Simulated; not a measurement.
# Atomic motion in the optical modes of Sb

Sb in the orthorhombic space group Cmcm, with a = 3.141 Å, b = 8.583 Å and c = 4.264 Å. The arrows show how the atoms move in three of the vibrations at the zone centre; half a period later all arrows turn round. Modes computed with PBEsol by linear response (a plane-wave cutoff of 420 eV and 14 × 14 × 10 k-points), at the computed lattice constants.

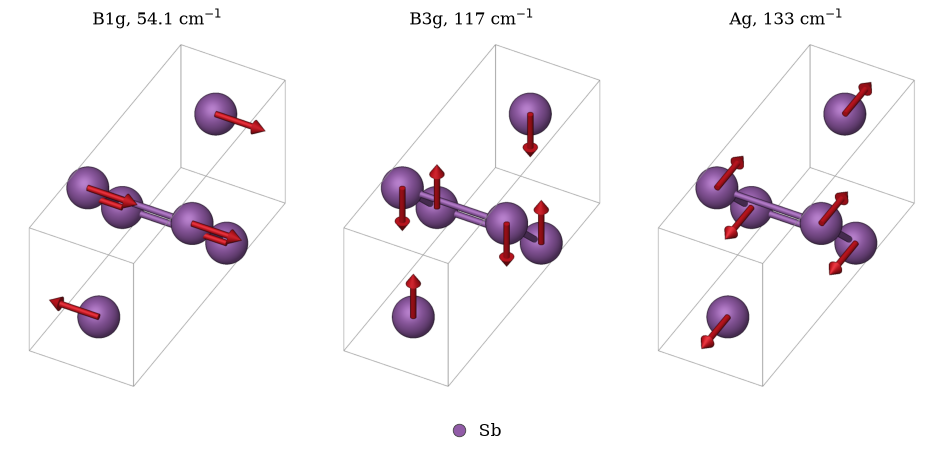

The B1g mode at 54.1 cm⁻¹. The B3g mode at 117 cm⁻¹. The Ag mode at 133 cm⁻¹.

Sb normally takes another structure (R3̄m).

The underlying crystal structure is not the ambient form of Sb, or its cell was measured under non-ambient conditions.

The run (DFPT phonons, PBEsol, Sb, 2 atoms, k-mesh 14×14×10, cutoff 420 eV) took 33 s on 4 threads of Arm Neoverse V1, shared host.
